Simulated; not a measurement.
# The band structure of MoTe₂

Two layers of MoTe₂; a = 3.556 Å in the plane. The bands below were calculated with the PBE functional and spin–orbit coupling (a plane-wave cutoff of 420 eV and 12 × 12 × 1 k-points). Dots are the computed points. Zero is the top of the valence band.

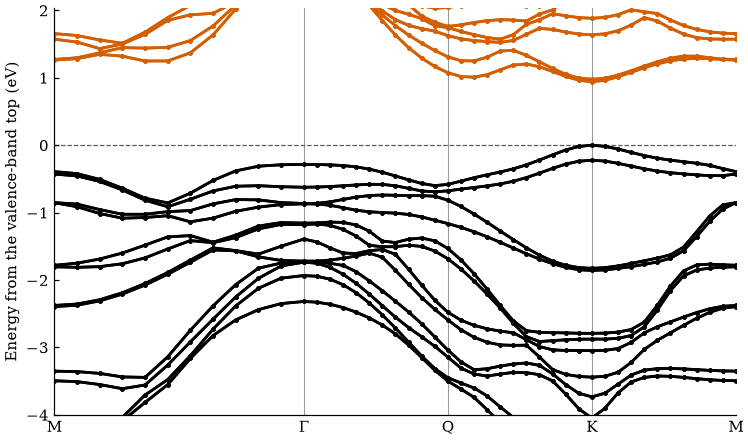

**Where on the path does the valence band peak?** At K.

**Where is the bottom of the conduction band?** At K.

**Is the gap on this path direct, and how large is it?** Direct, 0.94 eV.

Gaps from PBE tend to fall short of measured ones, often by a third or more.

Run time: 3.4 min on 4 threads of Intel Xeon at 2.50GHz (Skylake/Cascade Lake), shared host (SCF and bands, PBE, spin-orbit, Te2Mo, 6 atoms, k-mesh 12×12×1, cutoff 420 eV).
